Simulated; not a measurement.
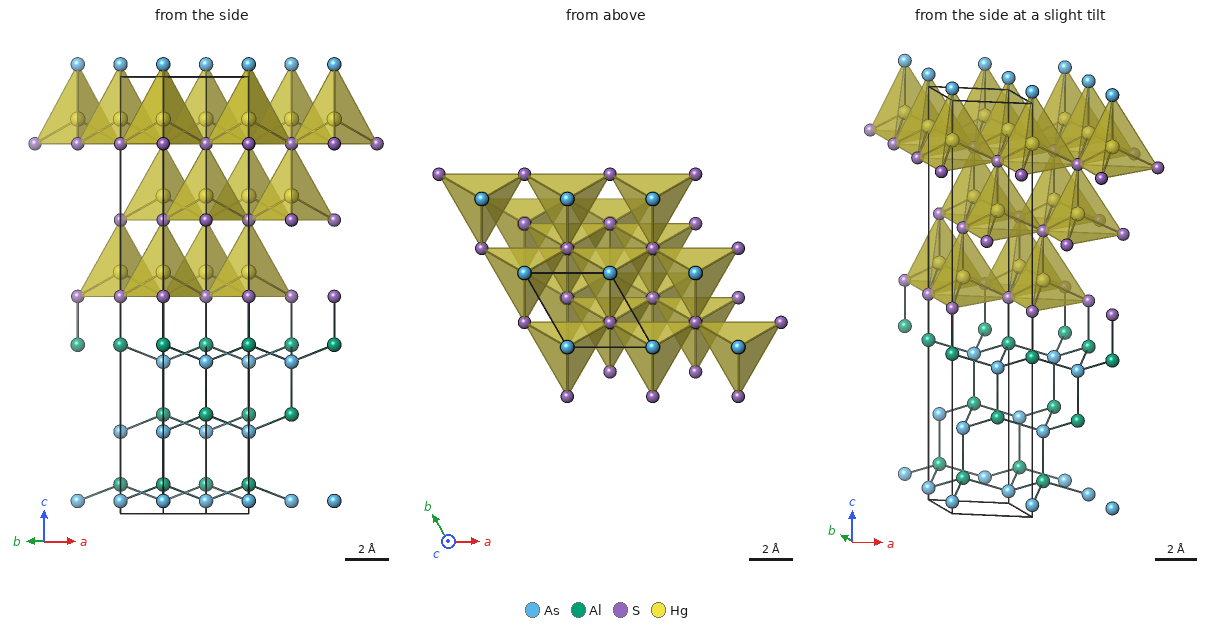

A polyhedral picture of a periodic stack of two materials, seen from the side, from above and from the side at a slight tilt; the box is the simulation cell in a reduced setting, and 2×2 cells are drawn in the plane (a layer on the cell's face shows at both ends).

**Describe the two parts of the stack.**

AlAs (1 1 1) (F-43m, 6 atoms) and HgS (1 1 1) (F-43m, 6 atoms).

**Give the in-plane cell and the period of the stack.**

The in-plane vectors are 4.05 and 4.05 Å long, those of AlAs, to which HgS is strained; the stack repeats after 20.7 Å.

The atoms and the stacking vector were relaxed with the program, DFT PBE, scalar-relativistic, plane waves, PAW, the in-plane cell held. The two parents, named as they started, are listed structures, not always the stable forms, and thin layers can change their stacking on relaxation.

The PBE cell relaxation behind this (12 atoms in its input) took 9.6 min of wall time on one thread of Intel Xeon Platinum 8488C (Sapphire Rapids), with a peak memory of 1.1 GiB. The host was shared with other jobs. The program was a development build.
